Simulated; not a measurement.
# Cs2S (Pnma): the host for defect calculations, part 3 of 3

Aim: the runs on the perfect crystal Cs2S (Pnma) that a defect calculation needs first.

Plane-wave PAW DFT, LDA; single point of the host's primitive cell on a dense mesh (the session's first sound run).

So far: The starting structure; Primitive cell on a dense mesh; Self-consistent run; Defect free supercell relaxed from its symmetric sites.

### 5. Defect free supercell relaxed from displaced atoms

This step: plane-wave PAW DFT, LDA; relaxation of the defect-free supercell from random displacements, a test of the host's stability.

File pristine.rattled/input.yaml:

```yaml
crystal:
  lattice:
    - [-8.2428209635, 5.1862888745, 10.1080325868]
    - [8.2428209635, -5.1862888745, 10.1080325868]
    - [8.2428209635, 5.1862888745, -10.1080325868]
  atoms:
    - { symbol: Cs, position: [0.03741268, 0.3976865532, 0.1102738732] }
    - { symbol: Cs, position: [0.03741268, 0.8976865532, 0.6102738732] }
    - { symbol: Cs, position: [0.53741268, 0.3976865532, 0.6102738732] }
    - { symbol: Cs, position: [0.53741268, 0.8976865532, 0.1102738732] }
    - { symbol: Cs, position: [0.46258732, 0.1023134468, 0.8897261268] }
    - { symbol: Cs, position: [0.46258732, 0.6023134468, 0.3897261268] }
    - { symbol: Cs, position: [0.96258732, 0.1023134468, 0.3897261268] }
    - { symbol: Cs, position: [0.96258732, 0.6023134468, 0.8897261268] }
    - { symbol: Cs, position: [0.46258732, 0.0728611932, 0.3602738732] }
    - { symbol: Cs, position: [0.46258732, 0.5728611932, 0.8602738732] }
    - { symbol: Cs, position: [0.96258732, 0.0728611932, 0.8602738732] }
    - { symbol: Cs, position: [0.96258732, 0.5728611932, 0.3602738732] }
    - { symbol: Cs, position: [0.03741268, 0.4271388068, 0.6397261268] }
    - { symbol: Cs, position: [0.03741268, 0.9271388068, 0.1397261268] }
    - { symbol: Cs, position: [0.53741268, 0.4271388068, 0.1397261268] }
    - { symbol: Cs, position: [0.53741268, 0.9271388068, 0.6397261268] }
    - { symbol: Cs, position: [0.3388394547, 0.1406471766, 0.5518077219] }
    - { symbol: Cs, position: [0.3388394547, 0.6406471766, 0.0518077219] }
    - { symbol: Cs, position: [0.8388394547, 0.1406471766, 0.0518077219] }
    - { symbol: Cs, position: [0.8388394547, 0.6406471766, 0.5518077219] }
    - { symbol: Cs, position: [0.1611605453, 0.3593528234, 0.4481922781] }
    - { symbol: Cs, position: [0.1611605453, 0.8593528234, 0.9481922781] }
    - { symbol: Cs, position: [0.6611605453, 0.3593528234, 0.9481922781] }
    - { symbol: Cs, position: [0.6611605453, 0.8593528234, 0.4481922781] }
    - { symbol: Cs, position: [0.1611605453, 0.2129682672, 0.8018077219] }
    - { symbol: Cs, position: [0.1611605453, 0.7129682672, 0.3018077219] }
    - { symbol: Cs, position: [0.6611605453, 0.2129682672, 0.3018077219] }
    - { symbol: Cs, position: [0.6611605453, 0.7129682672, 0.8018077219] }
    - { symbol: Cs, position: [0.3388394547, 0.2870317328, 0.1981922781] }
    - { symbol: Cs, position: [0.3388394547, 0.7870317328, 0.6981922781] }
    - { symbol: Cs, position: [0.8388394547, 0.2870317328, 0.6981922781] }
    - { symbol: Cs, position: [0.8388394547, 0.7870317328, 0.1981922781] }
    - { symbol: S, position: [0.1811960219, 0.4351406686, 0.0039446467] }
    - { symbol: S, position: [0.1811960219, 0.9351406686, 0.5039446467] }
    - { symbol: S, position: [0.6811960219, 0.4351406686, 0.5039446467] }
    - { symbol: S, position: [0.6811960219, 0.9351406686, 0.0039446467] }
    - { symbol: S, position: [0.3188039781, 0.0648593314, 0.9960553533] }
    - { symbol: S, position: [0.3188039781, 0.5648593314, 0.4960553533] }
    - { symbol: S, position: [0.8188039781, 0.0648593314, 0.4960553533] }
    - { symbol: S, position: [0.8188039781, 0.5648593314, 0.9960553533] }
    - { symbol: S, position: [0.3188039781, 0.3227486248, 0.7539446467] }
    - { symbol: S, position: [0.3188039781, 0.8227486248, 0.2539446467] }
    - { symbol: S, position: [0.8188039781, 0.3227486248, 0.2539446467] }
    - { symbol: S, position: [0.8188039781, 0.8227486248, 0.7539446467] }
    - { symbol: S, position: [0.1811960219, 0.1772513752, 0.2460553533] }
    - { symbol: S, position: [0.1811960219, 0.6772513752, 0.7460553533] }
    - { symbol: S, position: [0.6811960219, 0.1772513752, 0.7460553533] }
    - { symbol: S, position: [0.6811960219, 0.6772513752, 0.2460553533] }
basis:
  ecutwfc: 700
  xc_grid: 2
hamiltonian:
  xc: lda
kpoints:
  mp_grid: { grid: [1, 1, 1] }
scf:
  occupations: { method: fermi_dirac, width: 0.01 }
  max_iter: 80
output:
  forces: true
relax:
  f_tol: 0.01
  max_steps: 120
  random_displacement: { amplitude: 0.08, seed: 57 }
checkpoint:
  write: "../pristine.rattled.run"
  compress: false
  write_wavefunctions: false
  write_every: 100000
```

Run with:

```sh
$ dft run input.yaml --threads 4 --pin off --max-ram 7536MiB --backend cpu --events-out ev --progress --plain --runs-dir out
```

Numbers of over 12 decimals in the logs are rounded to 6 here.

What it wrote:

```text
[...]
Crystal: 48 atoms, lattice volume = 1728.459 Å³
Basis set: ecut = 700 eV, 72715 PW (Γ), exchange–correlation on 250×250×250 points (8 copies of the dense FFT grid, shifted against one another)
Bands: 240, of which v1, the nominal top of the filled ones, is band 192 counted from 1 (191 counted from 0)
Symmetry: 1 space group operations
k-points: 1
[...]
SCF iter   1: F=—  HF=-190122.223957 eV  |F-HF|=—  |Δ(HF+E_count)|=         —  Δρ=4.53e-3  dr2=5.62e-1  ethr=1.77e-3  ⟨swp⟩=10.0  Hψ=1279  notcnv=0  defer=35
[...]
SCF iter   7: F=-190122.071017 eV  HF=-190122.071017 eV  |F-HF|=1.42e-8  |Δ(HF+E_count)|=   3.96e-7  Δρ=1.88e-6  dr2=1.17e-7  ethr=6.51e-10  ⟨swp⟩=4.0  Hψ=644  notcnv=0
SCF 1 converged in 7 iterations: F = -190122.071017 eV  dr2 = 1.17e-7
[...]
relax step   1: F+E_penalty+E_count = -190122.07101683 eV  Δ(F+E_penalty+E_count) = +0.000e0 eV  max|allowed force component| = 3.374e-1 eV/Å  Δτ_max = 0.0000 Å  (7 SCF iters, dr2 threshold 2.50e-6 eV, accepted)
[...]
relax step   2: F+E_penalty+E_count = -190122.37889505 eV  Δ(F+E_penalty+E_count) = -3.079e-1 eV  max|allowed force component| = 9.498e-2 eV/Å  Δτ_max = 0.1016 Å  (5 SCF iters, dr2 threshold 7.12e-6 eV, accepted)
relax step   3: F+E_penalty+E_count = -190122.42020714 eV  Δ(F+E_penalty+E_count) = -4.131e-2 eV  max|allowed force component| = 6.317e-3 eV/Å  Δτ_max = 0.0731 Å  (6 SCF iters, dr2 threshold 5.64e-7 eV, accepted)
iter 1 solved again at ethr=3.76e-11 eV; its pass at ethr=3.10e-3 eV (dr2=1.44e-7 eV) is discarded
[...]
SCF iter   2: F=-190122.420207 eV  HF=-190122.420207 eV  |F-HF|=1.23e-8  |Δ(HF+E_count)|=   1.32e-8  Δρ=1.36e-6  dr2=4.66e-8  ethr=2.60e-11  ⟨swp⟩=2.0  Hψ=683  notcnv=0
SCF 4 converged in 2 iterations: F = -190122.420207 eV  dr2 = 4.66e-8
relax step   4: F+E_penalty+E_count = -190122.42020717 eV  Δ(F+E_penalty+E_count) = -3.091e-8 eV  max|allowed force component| = 6.312e-3 eV/Å  Δτ_max = 0.0000 Å  (2 SCF iters, accepted)
SCF converged after 2 iterations
Free energy (F): -190122.420207 eV
[...]
Internal energy: -190122.420207 eV  (E = F + TS)
E sigma→0 (E₀):  -190122.420207 eV
Fermi energy:    6.854132 eV
[...]
--- Forces (eV/Å), atoms counted from 1 ---
  atom   1  Cs     0.00190079     0.00507217    -0.00428756
  atom   2  Cs     0.00126635    -0.00264164     0.00260485
  atom   3  Cs     0.00428042    -0.00079203    -0.00049946
  atom   4  Cs    -0.00003493    -0.00377206     0.00157273
  atom   5  Cs     0.00071999    -0.00203787    -0.00294111
  atom   6  Cs    -0.00238838    -0.00105056    -0.00336531
  atom   7  Cs    -0.00374701    -0.00006353    -0.00395691
  atom   8  Cs    -0.00048578     0.00405918     0.00006273
  atom   9  Cs    -0.00039930    -0.00116255    -0.00384334
  atom  10  Cs     0.00213404     0.00597714    -0.00333744
  atom  11  Cs    -0.00183971     0.00094852     0.00031821
  atom  12  Cs    -0.00049628    -0.00086671     0.00208264
  atom  13  Cs     0.00175177    -0.00122849    -0.00154724
  atom  14  Cs    -0.00152142     0.00064861     0.00263921
  atom  15  Cs     0.00415094     0.00077619     0.00352614
  atom  16  Cs     0.00437906     0.00057295     0.00447203
  atom  17  Cs     0.00155041    -0.00030298     0.00172035
  atom  18  Cs    -0.00140722     0.00139423     0.00098726
  atom  19  Cs     0.00192258    -0.00276509    -0.00173417
  atom  20  Cs     0.00353611     0.00349917    -0.00069432
  atom  21  Cs    -0.00118716    -0.00064509    -0.00002446
  atom  22  Cs    -0.00014986    -0.00150421    -0.00099001
  atom  23  Cs    -0.00260337    -0.00285487    -0.00196463
  atom  24  Cs    -0.00461538    -0.00145222     0.00129383
  atom  25  Cs     0.00218037    -0.00015095     0.00084695
  atom  26  Cs    -0.00305420    -0.00009579    -0.00180175
  atom  27  Cs    -0.00076915    -0.00118011     0.00121356
  atom  28  Cs     0.00009802     0.00186050     0.00155525
  atom  29  Cs     0.00152372    -0.00105469     0.00118357
  atom  30  Cs    -0.00345451     0.00217486    -0.00448717
  atom  31  Cs     0.00212162     0.00246610    -0.00117230
  atom  32  Cs     0.00198887    -0.00128473     0.00216357
  atom  33  S     -0.00255139    -0.00218292    -0.00156792
  atom  34  S     -0.00402506     0.00092048     0.00284827
  atom  35  S     -0.00009816     0.00186483     0.00036026
  atom  36  S      0.00265545    -0.00008180    -0.00433959
  atom  37  S      0.00631203    -0.00286795     0.00080030
  atom  38  S     -0.00239009    -0.00273848     0.00377341
  atom  39  S     -0.00273707    -0.00058129     0.00302084
  atom  40  S      0.00246522     0.00283987    -0.00031458
  atom  41  S      0.00076850     0.00143764    -0.00004951
  atom  42  S     -0.00068110    -0.00122203     0.00199051
  atom  43  S     -0.00192636     0.00094598     0.00116180
  atom  44  S      0.00171811    -0.00490459     0.00078917
  atom  45  S     -0.00070558     0.00188281    -0.00012351
  atom  46  S     -0.00125248    -0.00022429     0.00007071
  atom  47  S     -0.00224156     0.00067039    -0.00370250
  atom  48  S     -0.00265986     0.00169653     0.00369531
  max |Σ_I F_I| component: 8.71e-6 eV/Å
--- Relaxed structure (4 steps of the walk, 4 accepted, 0 SCFs on fresh bases) ---
  F+E_penalty+E_count = -190122.42020717 eV   max|allowed force component| = 6.312e-3 eV/Å
  atoms:
    - { symbol: Cs, position: [0.038882, 0.400506, 0.110976] }
    - { symbol: Cs, position: [0.038945, 0.899667, 0.611851] }
    - { symbol: Cs, position: [0.538480, 0.399686, 0.610890] }
    - { symbol: Cs, position: [0.539992, 0.899948, 0.112374] }
    - { symbol: Cs, position: [0.463461, 0.101917, 0.890173] }
    - { symbol: Cs, position: [0.462164, 0.601723, 0.389543] }
    - { symbol: Cs, position: [0.962726, 0.102027, 0.390039] }
    - { symbol: Cs, position: [0.961886, 0.601790, 0.888839] }
    - { symbol: Cs, position: [0.463091, 0.073706, 0.361970] }
    - { symbol: Cs, position: [0.461490, 0.573532, 0.860252] }
    - { symbol: Cs, position: [0.962181, 0.073497, 0.861337] }
    - { symbol: Cs, position: [0.962600, 0.573589, 0.361890] }
    - { symbol: Cs, position: [0.039464, 0.428119, 0.639918] }
    - { symbol: Cs, position: [0.038509, 0.928106, 0.139486] }
    - { symbol: Cs, position: [0.538107, 0.427793, 0.138650] }
    - { symbol: Cs, position: [0.539438, 0.927967, 0.640087] }
    - { symbol: Cs, position: [0.339102, 0.141351, 0.552893] }
    - { symbol: Cs, position: [0.338703, 0.642095, 0.053204] }
    - { symbol: Cs, position: [0.839568, 0.142129, 0.053524] }
    - { symbol: Cs, position: [0.838508, 0.641293, 0.552251] }
    - { symbol: Cs, position: [0.162111, 0.359722, 0.447394] }
    - { symbol: Cs, position: [0.162915, 0.860112, 0.948663] }
    - { symbol: Cs, position: [0.662518, 0.360351, 0.948218] }
    - { symbol: Cs, position: [0.662479, 0.859834, 0.448374] }
    - { symbol: Cs, position: [0.162584, 0.214506, 0.802878] }
    - { symbol: Cs, position: [0.162186, 0.715541, 0.303457] }
    - { symbol: Cs, position: [0.662691, 0.215148, 0.303536] }
    - { symbol: Cs, position: [0.661983, 0.714893, 0.802783] }
    - { symbol: Cs, position: [0.338816, 0.286062, 0.197241] }
    - { symbol: Cs, position: [0.339295, 0.787433, 0.698700] }
    - { symbol: Cs, position: [0.839161, 0.286826, 0.697936] }
    - { symbol: Cs, position: [0.838900, 0.786234, 0.197838] }
    - { symbol: S, position: [0.182544, 0.435867, 0.003912] }
    - { symbol: S, position: [0.181852, 0.936242, 0.504453] }
    - { symbol: S, position: [0.681602, 0.435868, 0.503621] }
    - { symbol: S, position: [0.683071, 0.936091, 0.004430] }
    - { symbol: S, position: [0.319942, 0.065255, 0.997001] }
    - { symbol: S, position: [0.318699, 0.566016, 0.497197] }
    - { symbol: S, position: [0.819239, 0.065692, 0.497510] }
    - { symbol: S, position: [0.819045, 0.565687, 0.996431] }
    - { symbol: S, position: [0.318845, 0.322612, 0.753411] }
    - { symbol: S, position: [0.319474, 0.823143, 0.254971] }
    - { symbol: S, position: [0.819044, 0.322973, 0.254190] }
    - { symbol: S, position: [0.819568, 0.822471, 0.754365] }
    - { symbol: S, position: [0.182432, 0.178719, 0.246838] }
    - { symbol: S, position: [0.182052, 0.678965, 0.746942] }
    - { symbol: S, position: [0.682609, 0.179127, 0.747319] }
    - { symbol: S, position: [0.681441, 0.678668, 0.246299] }
```

It took 27 s on 4 threads of Intel Xeon 6975P-C (Granite Rapids), shared host; peak memory 3 GiB.

Relaxation path:

| step | energy less that of the first step (eV) | largest force component (eV/Å) |
| --- | --- | --- |
| 1 | 0.0000 | 0.3374 |
| 2 | -0.3079 | 0.0950 |
| 3 | -0.3492 | 0.0063 |
| 4 | -0.3492 | 0.0063 |

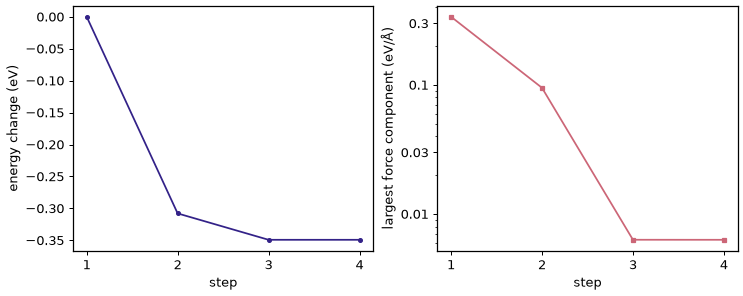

Energy and largest force along the relaxation.

The atoms that moved most (Å, from the sites as typed, ahead of the random displacement, the mean shift of all atoms taken out):

| atom | dx | dy | dz | length |
| --- | --- | --- | --- | --- |
| Cs1 | 0.011 | -0.006 | 0.026 | 0.029 |
| Cs29 | -0.021 | -0.002 | -0.011 | 0.024 |
| Cs12 | 0.014 | 0.003 | -0.019 | 0.024 |
| Cs26 | 0.021 | -0.002 | 0.009 | 0.023 |
| Cs13 | -0.013 | 0.004 | 0.018 | 0.023 |
| Cs18 | 0.019 | -0.003 | -0.011 | 0.022 |
| Cs4 | 0.009 | 0.010 | 0.017 | 0.022 |
| Cs11 | 0.012 | -0.002 | -0.019 | 0.022 |

The relaxation ends 7.3 meV an atom lower than the displaced start, with a largest force component of 0.0063 eV/Å.

### 6. Outcome

```yaml
supercell_relaxed_in_its_symmetry_less_the_displaced_and_relaxed_one: 0.000 eV
energy_an_atom_at_the_zone_centre_alone_less_that_on_the_dense_mesh: 0.003 eV
```

Step 4: First to last step the energy falls by 0.008 eV; the largest move, 0.018 Å, is that of Cs4 and 15 other atoms alike. Step 5: The energy fell by 0.349 eV from the randomly displaced start; against the sites as typed, Cs1 ends farthest off, by 0.03 Å, once the mean shift is taken out. The displaced cell ends within 0.01 eV of the symmetric one relaxed in its symmetry, so no lower structure shows in this supercell. All at zero temperature.

[Logs are printed without paths, hosts, clocks, repeated set-up lines and the standing remarks that a program may print on its own settings, such as how far it seeks lower states.]

[Hosts, paths, dates, database ids (printed as entryN), source tags and the programs' standing remarks are cut or masked in the printed files.]

[Runs of the host that timed out are not shown.]

[For some hosts the program warned that the k-mesh of the response run may be too coarse for force constants and the static dielectric constant; such warnings are not always shown.]

[The program warned that the k-mesh of a response run behind this text may be too coarse: force constants, and the static dielectric constant and all else formed from them, are not shown converged.]
